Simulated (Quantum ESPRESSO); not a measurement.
# How the atoms sit in LaCo₂P₂

LaCo₂P₂, tetragonal, space group I4/mmm (No. 139), a = 3.649 Å and c = 11.293 Å. The picture shows the structure after relaxing cell and atoms with LDA in Quantum ESPRESSO.

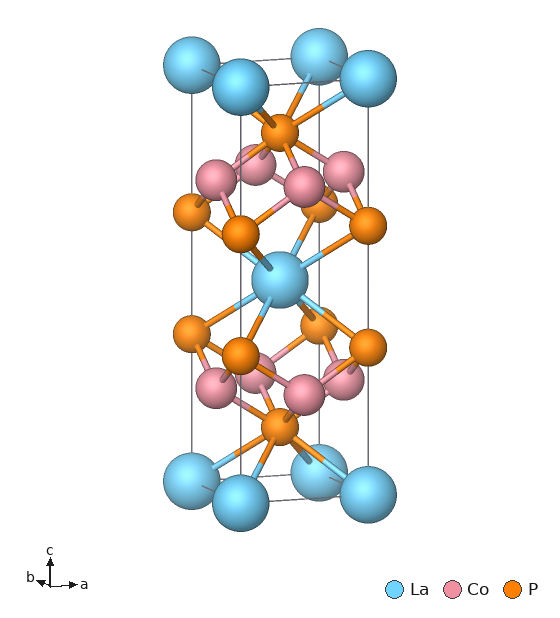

An atom on a face belongs half to this cell, one on an edge a quarter and one at a corner an eighth, since the neighbouring cells share it. That gives:

```
element        place  drawn  share of each  atoms
     La  at a corner      8            1/8      1
     La       inside      1              1      1
     Co    on a face      8            1/2      4
      P   on an edge      8            1/4      2
      P       inside      2              1      2
```

So the cell holds 2 La, 4 Co and 4 P, which is two formula units of LaCo₂P₂.

Its volume is 150.36 Å³ and the atoms in it weigh 637.44 u, so the density is 637.44 × 1.6605 / 150.36 = 7.04 g/cm³.

Measured cost: 19 min on 4 MPI ranks of Intel Xeon 6975P-C (Granite Rapids), shared host (Quantum ESPRESSO's pw.x, cell relaxation, LDA, spin-polarised, LaCo2P2, 5 atoms, k-mesh 8×8×8, cutoff 612.3 eV).

[This study's Quantum ESPRESSO runs used version 7.5.]
